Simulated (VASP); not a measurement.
## A VASP study of BiAs (PBEsol): structure first, properties next

Aim: relax BiAs, then compute properties on the relaxed cell. The steps: rough relaxation of the start cell, full relaxation (PBEsol), density, ELF and potential (PBEsol), bands along the symmetry lines (PBEsol), total and projected DOS (PBEsol), band structure (PBEsol + SOC) and band structure (r2SCAN). The cell is invented: it takes the structure of COD entry 1527138, ScAs (space group 225 there), with some of its atoms replaced by other elements, volume scaled by an estimate. It may not be a known or stable phase. The atoms of the start are displaced at random from the sites of a Fm-3m cell.

Calculated with VASP 6.6.1; PBEsol; plane waves and PAW (Bi_d, As), in the first sound run; inputs show where later runs differ.

### Step 1. The starting structure

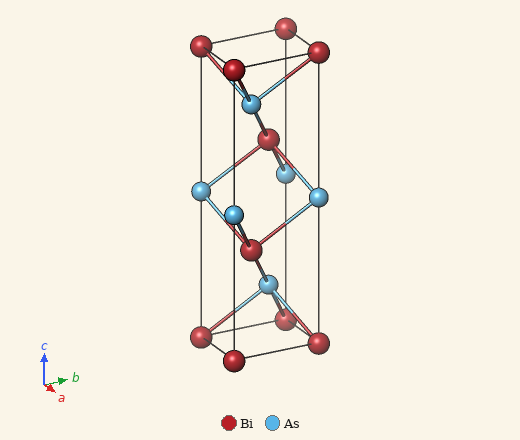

The cell as given, slightly off an axis (bismuth red, arsenic blue). This picture shows the conventional cell, with its axes. Bonds to atoms that aren't drawn are left out. Some periodic images of atoms are drawn too.

### Step 2. Rough relaxation of the start cell

The start is only an estimate, so a cheap relaxation brings it near a minimum before any careful run. PBEsol restores the gradient expansion of exchange and is tuned for the cells of solids.

Contents of INCAR:

```
SYSTEM = BiAs
PREC = Normal
ENCUT = 400
EDIFF = 1E-05
NELM = 60
ISMEAR = 0
SIGMA = 0.05
LREAL = .FALSE.
ALGO = Fast
GGA = PS
NBANDS = 16
LORBIT = 11
LWAVE = .FALSE.
LCHARG = .FALSE.
IBRION = 2
NSW = 40
ISIF = 3
EDIFFG = -0.04
```

Contents of POSCAR:

```
BiAs
1.0
    0.0000000000      3.0223020000      3.0223020000
    3.0223020000      0.0000000000      3.0223020000
    3.0223020000      3.0223020000      0.0000000000
Bi As
1 1
Direct
   -0.0013540000      0.0032930000      0.0026150000
    0.4962500000      0.5008620000      0.5024520000
```

Contents of KPOINTS:

```
Automatic mesh
0
Gamma
5 5 5
0 0 0
```

Potentials, in the order of the species: Bi_d and As (PBE family, release 64).

On the command line:

```
$ mpirun -np 1 vasp_std
```

The log of the run:

```text
[banner, memory and clock lines left out]
running    1 mpi-ranks, on    1 nodes
 distrk:  each k-point on    1 cores,    1 groups
 distr:  one band on    1 cores,    1 groups

 POSCAR found type information on POSCAR BiAs
 POSCAR found :  2 types and       2 ions
|                                                                             |
|               ----> ADVICE to this user running VASP <----                  |
|                                                                             |
|     You enforced a specific xc type in the INCAR file but a different       |
|     [... a line on the potential file left out ...]
|     I HOPE YOU KNOW WHAT YOU ARE DOING!                                     |
|                                                                             |

 LDA part: xc-table for (Slater+PW92), standard interpolation
 POSCAR, INCAR and KPOINTS ok, starting setup
 FFT: planning ... GRIDC
 FFT: planning ... GRID_SOFT
 FFT: planning ... GRID
 WAVECAR not read
 entering main loop
       N       E                     dE             d eps       ncg     rms          rms(c)
DAV:   1     0.132275135341E+03    0.13228E+03   -0.88000E+03  2024   0.108E+03
DAV:   2    -0.123096766845E+01   -0.13351E+03   -0.13129E+03  2280   0.305E+02
DAV:   3    -0.939858019470E+01   -0.81676E+01   -0.81380E+01  2496   0.807E+01
DAV:   4    -0.956746461980E+01   -0.16888E+00   -0.16886E+00  2472   0.133E+01
DAV:   5    -0.957433792108E+01   -0.68733E-02   -0.68732E-02  2784   0.231E+00    0.225E+00
RMM:   6    -0.939087380173E+01    0.18346E+00   -0.23281E-01  2051   0.327E+00    0.111E+00
RMM:   7    -0.938965698758E+01    0.12168E-02   -0.33513E-02  2208   0.127E+00    0.600E-01
RMM:   8    -0.938910442609E+01    0.55256E-03   -0.49508E-03  2169   0.905E-01    0.950E-02
RMM:   9    -0.938909710951E+01    0.73166E-05   -0.28424E-03  2081   0.393E-01    0.520E-02
RMM:  10    -0.938906368829E+01    0.33421E-04   -0.51509E-04  2329   0.232E-01    0.123E-02
RMM:  11    -0.938907442244E+01   -0.10734E-04   -0.10993E-04  2363   0.912E-02    0.251E-03
RMM:  12    -0.938907568829E+01   -0.12658E-05   -0.13028E-05  1431   0.387E-02
   1 F= -.93890757E+01 E0= -.93890757E+01  d E =-.938908E+01
 curvature:   0.00 expect dE= 0.000E+00 dE for cont linesearch  0.000E+00
 trial: gam= 0.00000 g(F)=  0.652E-03 g(S)=  0.981E-01 ort = 0.000E+00 (trialstep = 0.100E+01)
 search vector abs. value=  0.987E-01
 bond charge predicted
       N       E                     dE             d eps       ncg     rms          rms(c)
DAV:   1    -0.108018604083E+02   -0.14128E+01   -0.33989E+01  2640   0.810E+01    0.637E+00
RMM:   2    -0.960364888325E+01    0.11982E+01   -0.20086E+00  2157   0.187E+01    0.254E+00
RMM:   3    -0.938944451763E+01    0.21420E+00   -0.86274E-01  2024   0.111E+01    0.334E-01
RMM:   4    -0.940397451227E+01   -0.14530E-01   -0.13772E-01  2501   0.295E+00    0.304E-01
RMM:   5    -0.940681045069E+01   -0.28359E-02   -0.17191E-02  2300   0.144E+00    0.121E-01
RMM:   6    -0.940783213888E+01   -0.10217E-02   -0.90852E-03  2439   0.101E+00    0.792E-02
RMM:   7    -0.940805949618E+01   -0.22736E-03   -0.31139E-03  2689   0.533E-01    0.300E-02
RMM:   8    -0.940807395673E+01   -0.14461E-04   -0.26508E-04  2725   0.137E-01    0.195E-02
RMM:   9    -0.940806782790E+01    0.61288E-05   -0.28919E-05  1602   0.631E-02
   2 F= -.94080678E+01 E0= -.94080678E+01  d E =-.189921E-01
[... from here on, the cycles between the ionic steps are left out ...]
   3 F= -.94209751E+01 E0= -.94209751E+01  d E =-.318994E-01
   4 F= -.94209599E+01 E0= -.94209599E+01  d E =-.318842E-01
   5 F= -.94217282E+01 E0= -.94217282E+01  d E =-.768302E-03
   6 F= -.94230125E+01 E0= -.94230125E+01  d E =-.205261E-02
   7 F= -.94265376E+01 E0= -.94265376E+01  d E =-.557777E-02
   8 F= -.94366841E+01 E0= -.94366841E+01  d E =-.157243E-01
   9 F= -.94617332E+01 E0= -.94617332E+01  d E =-.407733E-01
  10 F= -.94712517E+01 E0= -.94712517E+01  d E =-.502919E-01
  11 F= -.94781980E+01 E0= -.94781980E+01  d E =-.572381E-01
  12 F= -.94790235E+01 E0= -.94790235E+01  d E =-.580636E-01
  13 F= -.94791727E+01 E0= -.94791727E+01  d E =-.582128E-01
  14 F= -.94835649E+01 E0= -.94835649E+01  d E =-.439224E-02
  15 F= -.94906278E+01 E0= -.94906278E+01  d E =-.114552E-01
  16 F= -.94910531E+01 E0= -.94910531E+01  d E =-.118805E-01
  17 F= -.94922531E+01 E0= -.94922531E+01  d E =-.119995E-02
  18 F= -.94953141E+01 E0= -.94953141E+01  d E =-.426095E-02
  19 F= -.94989833E+01 E0= -.94989833E+01  d E =-.793015E-02
  20 F= -.94954796E+01 E0= -.94954789E+01  d E =-.442648E-02
  21 F= -.94995361E+01 E0= -.94995361E+01  d E =-.848299E-02
  22 F= -.95002292E+01 E0= -.95002292E+01  d E =-.693139E-03
  23 F= -.95002630E+01 E0= -.95002630E+01  d E =-.726898E-03
  24 F= -.95002420E+01 E0= -.95002420E+01  d E =-.705943E-03
  25 F= -.95002699E+01 E0= -.95002699E+01  d E =-.733818E-03
  26 F= -.95007262E+01 E0= -.95007262E+01  d E =-.456313E-03
  27 F= -.95008412E+01 E0= -.95008412E+01  d E =-.571305E-03
 curvature:  -1.40 expect dE=-0.468E-03 dE for cont linesearch -0.677E-06
 trial: gam= 0.17633 g(F)=  0.290E-03 g(S)=  0.434E-04 ort = 0.280E-04 (trialstep = 0.959E+00)
 search vector abs. value=  0.394E-03
 bond charge predicted
       N       E                     dE             d eps       ncg     rms          rms(c)
DAV:   1    -0.950107196657E+01   -0.23334E-03   -0.63953E-02  2536   0.159E+00    0.594E-02
RMM:   2    -0.950110823363E+01   -0.36267E-04   -0.14393E-03  2019   0.391E-01    0.341E-02
RMM:   3    -0.950111029735E+01   -0.20637E-05   -0.60681E-04  2347   0.216E-01    0.761E-03
RMM:   4    -0.950111335811E+01   -0.30608E-05   -0.36196E-05  1760   0.578E-02
  28 F= -.95011134E+01 E0= -.95011134E+01  d E =-.272130E-03
 trial-energy change:   -0.000272  1 .order   -0.000226   -0.000324   -0.000128
 step:   1.1885(harm=  1.5881)  dis= 0.00321  next Energy=    -9.501129 (dE=-0.288E-03)
 reached required accuracy - stopping structural energy minimisation
```

It took 3.2 min on 1 MPI rank of Intel Xeon Platinum 8259CL at 2.50GHz (Skylake/Cascade Lake), shared host; peak memory 0.17 GiB.

The logs omit lines about the potential files and the build; timing stands in the text.

OUTCAR, selected parts (step 2):

```text
ion  position               nearest neighbor table
   1  0.999  0.003  0.003-   2 3.01   2 3.01   2 3.01   2 3.03   2 3.03   2 3.04
   2  0.496  0.501  0.502-   1 3.01   1 3.01   1 3.01   1 3.03   1 3.03   1 3.04

  LATTYP: Found a face centered cubic cell.
 ALAT       =     6.0446040000

 Subroutine GETGRP returns: Found  1 space group operations
 (whereof  1 operations were pure point group operations)

The static configuration has the point symmetry C_1 .

 Found     63 irreducible k-points:

   k-points           NKPTS =     63   k-points in BZ     NKDIM =     63   number of bands    NBANDS=     16

   dimension x,y,z NGX =    24 NGY =   24 NGZ =   24
   dimension x,y,z NGXF=    48 NGYF=   48 NGZF=   48

   ENCUT  =  400.0 eV  29.40 Ry    5.42 a.u.   6.97  6.97  6.97*2*pi/ulx,y,z

   NELECT =      20.0000    total number of electrons

 k-points in reciprocal lattice and weights: Automatic mesh
   0.00000000  0.00000000  0.00000000       0.008
   0.20000000  0.00000000  0.00000000       0.016
   0.00000000  0.20000000  0.00000000       0.016
   0.00000000  0.00000000  0.20000000       0.016
   0.20000000  0.20000000  0.20000000       0.016
   0.40000000  0.00000000  0.00000000       0.016
   0.00000000  0.40000000  0.00000000       0.016
   0.00000000  0.00000000  0.40000000       0.016
   0.40000000  0.40000000  0.40000000       0.016
[...]
-0.40000000  0.20000000 -0.20000000       0.016
   0.20000000  0.40000000 -0.40000000       0.016

 average (electrostatic) potential at core
       1-104.6480       2 -48.2459

 E-fermi :   6.2572

 k-point     1 :       0.0000    0.0000    0.0000
  band No.  band energies     occupation
    ...
      6      -7.7154      2.00000
      7      -0.2925      2.00000
      8       4.5140      2.00000
      9       4.5369      2.00000
     10       4.5616      2.00000
     11       8.9673      0.00000
     12       9.5609      0.00000
     13       9.6274      0.00000
     14      12.1808      0.00000
     15      12.3487      0.00000
    ...

 k-point     2 :       0.2000    0.0000    0.0000
  band No.  band energies     occupation
    ...
      6      -7.2672      2.00000
      7      -1.5192      2.00000
      8       4.5213      2.00000
      9       4.5552      2.00000
     10       4.9366      2.00000
     11       8.0036      0.00000
     12       8.5036      0.00000
     13       8.6357      0.00000
     14      11.6333      0.00000
     15      12.5523      0.00000
    ...

 k-point     3 :       0.0000    0.2000    0.0000
  band No.  band energies     occupation
    ...
      6      -7.2673      2.00000
      7      -1.5192      2.00000
      8       4.5214      2.00000
      9       4.5556      2.00000
     10       4.9364      2.00000
     11       8.0037      0.00000
     12       8.5034      0.00000
     13       8.6360      0.00000
     14      11.6335      0.00000
     15      12.5526      0.00000
    ...

  Total        0.0002026     -0.0000716     -0.0481514      0.0091725     -0.0075697     -0.0079086
  in kB        0.0059609     -0.0021071     -1.4165279      0.2698377     -0.2226863     -0.2326573
  external PRESSURE =      -0.4708914 kB  Pullay stress =       0.0000000 kB

  energy-cutoff  :      400.00
  volume of cell :       54.46
      direct lattice vectors                 reciprocal lattice vectors
     0.077281500  3.045116338  3.075298034    -0.170958722  0.165977177  0.165119649
     3.045297874  0.077167514  3.075419477     0.165967081 -0.170955419  0.165106910
     3.029838810  3.029774264  0.091473012     0.167597281  0.167594133 -0.170161005

 POSITION                                       TOTAL-FORCE (eV/Angst)
 -----------------------------------------------------------------------------------
      0.10372      0.08982      0.12331         0.003474      0.003747     -0.023175
      3.00010      2.98634      2.99533        -0.003474     -0.003747      0.023175
 -----------------------------------------------------------------------------------
    total drift:                               -0.006498     -0.006226      0.024742

  FREE ENERGIE OF THE ION-ELECTRON SYSTEM (eV)
  ---------------------------------------------------
  free  energy   TOTEN  =        -9.5011133581 eV

  energy  without entropy=       -9.5011133581  energy(sigma->0) =       -9.50111336

 reached required accuracy - stopping structural energy minimisation

 total charge
# of ion       s       p       d       tot
------------------------------------------
    1        1.552   1.252   9.943  12.747
    2        1.286   1.406   0.027   2.719
--------------------------------------------------
tot          2.838   2.658   9.970  15.466

[... 3 further parts left out ...]
```

The gap is read on the k-mesh alone, so it is an upper bound where the band edges lie off the mesh. This relaxation is a rough one on cheap settings, only to bring the start near its minimum. The PAW data sets were made with PBE, which is usual practice but a small mismatch for other functionals.

Relaxation path (22 of 28):

| step | energy less that of the first step (eV) | largest force (eV/Å) | pressure (GPa) | volume (Å³) |
| --- | --- | --- | --- | --- |
| 1 | 0.0000 | 0.0822 | -3.38 | 55.21 |
| 2 | -0.0190 | 0.0778 | 2.55 | 50.69 |
| 4 | -0.0319 | 0.0846 | 0.05 | 52.31 |
| 5 | -0.0327 | 0.1018 | 0.11 | 52.31 |
| 6 | -0.0339 | 0.1322 | 0.13 | 52.31 |
| 7 | -0.0375 | 0.2013 | 0.17 | 52.31 |
| 9 | -0.0727 | 0.2934 | 0.81 | 52.29 |
| 10 | -0.0822 | 0.3346 | 2.60 | 52.27 |
| 11 | -0.0891 | 0.1305 | 1.58 | 52.28 |
| 13 | -0.0901 | 0.1050 | 1.83 | 52.27 |
| 14 | -0.0945 | 0.0927 | 1.42 | 52.58 |
| 15 | -0.1016 | 0.1364 | 0.23 | 53.50 |
| 16 | -0.1020 | 0.1624 | -0.21 | 53.81 |
| 18 | -0.1062 | 0.1241 | -0.08 | 53.89 |
| 19 | -0.1099 | 0.0744 | 0.15 | 54.00 |
| 20 | -0.1064 | 0.0902 | 0.70 | 54.21 |
| 22 | -0.1112 | 0.0492 | -0.05 | 54.37 |
| 23 | -0.1112 | 0.0444 | -0.05 | 54.43 |
| 24 | -0.1112 | 0.0542 | -0.14 | 54.55 |
| 25 | -0.1112 | 0.0638 | -0.19 | 54.47 |
| 27 | -0.1118 | 0.0548 | -0.01 | 54.47 |
| 28 | -0.1120 | 0.0237 | -0.05 | 54.46 |

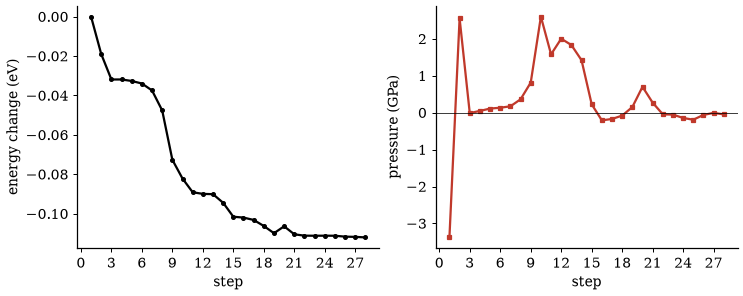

Energy and pressure along the relaxation.

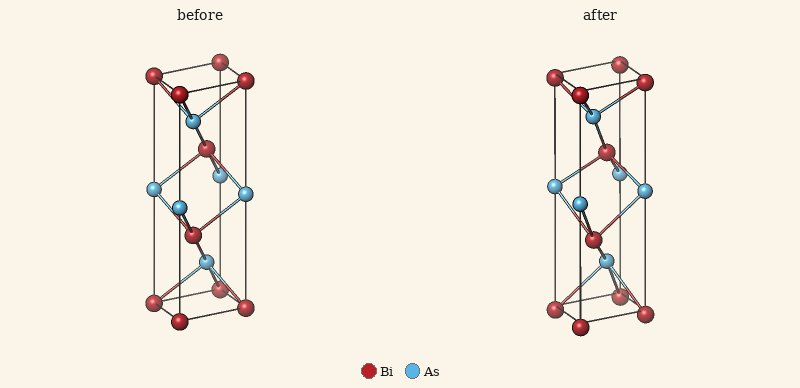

Before and after, at one scale. Bonds to atoms that aren't drawn are left out.

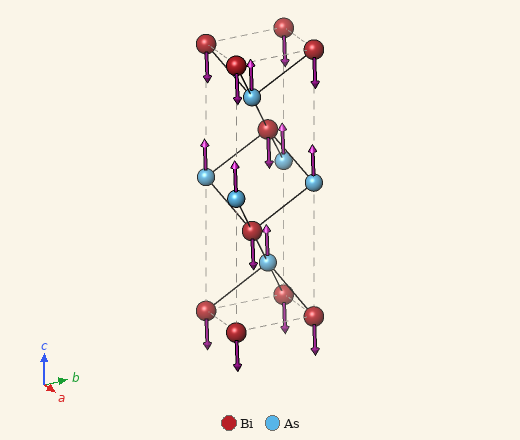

Displacements in the relaxation, exaggerated, measured against the changing cell; the longest in the cell stands for 0.17 Å. Bonds to atoms that aren't drawn are left out. Some periodic images of atoms are drawn too.

| cell as run | before | after | change |
| --- | --- | --- | --- |
| a (Å) | 4.274 | 4.329 | +1.3 % |
| b (Å) | 4.274 | 4.329 | +1.3 % |
| c (Å) | 4.274 | 4.286 | +0.3 % |
| α (°) | 60.00 | 58.32 | -2.8 % |
| β (°) | 60.00 | 58.32 | -2.8 % |
| γ (°) | 60.00 | 58.00 | -3.3 % |
| volume (Å³/atom) | 27.61 | 27.23 | -1.4 % |

The atoms that moved most (Å, as changes of fractional coordinates times the final cell):

```
atom      dx      dy      dz  length
 Bi1   0.086   0.086   0.117   0.169
 As2  -0.086  -0.086  -0.117   0.169
```

Final coordinates:

```xyz
2
Lattice="0.0773 3.0451 3.0753 3.0453 0.0772 3.0754 3.0298 3.0298 0.0915" Properties=species:S:1:pos:R:3 pbc="T T T"
Bi    0.1037    0.0898    0.1233
As    3.0001    2.9863    2.9953
```

A gap read on the k-mesh alone can miss the band edges.

Numbers from this step:

```
electrons                       : 20
bands                           : 16
irreducible k-points            : 63
symmetry operations             : 1
free energy (TOTEN)             : -9.501 eV
Fermi energy                    : 6.257 eV
pressure                        : -0.04709 GPa
metallic                        : no
valence top at k                : 0.2, 0.2, 0.4
conduction bottom at k          : 0, 0, 0.4
least direct gap at k           : 0.2, 0.2, 0.4
SCF cycles over all ionic steps : 167
gap on the k-mesh               : 0.4155 eV
least direct gap on the k-mesh  : 0.6830 eV
```

It ends with a largest force of 0.024 eV/Å and a pressure of -0.05 GPa.

(Part 1 of 4 ends here.)

[Lines on the potential files, build, host, timing and source positions are cut from VASP's logs without a mark.]

[Logs are printed without paths, hosts, clocks, repeated set-up lines and the standing remarks that a program may print on its own settings, such as how far it seeks lower states.]

[Hosts, paths, dates, database ids (printed as entryN), source tags and the programs' standing remarks are cut or masked in the printed files.]

[A measured line is paired with the nearest computed mode of its activity, which favours agreement.]

[In band tables of VASP the shares of atoms and orbitals are scaled to a sum of 1 inside the atoms' spheres.]
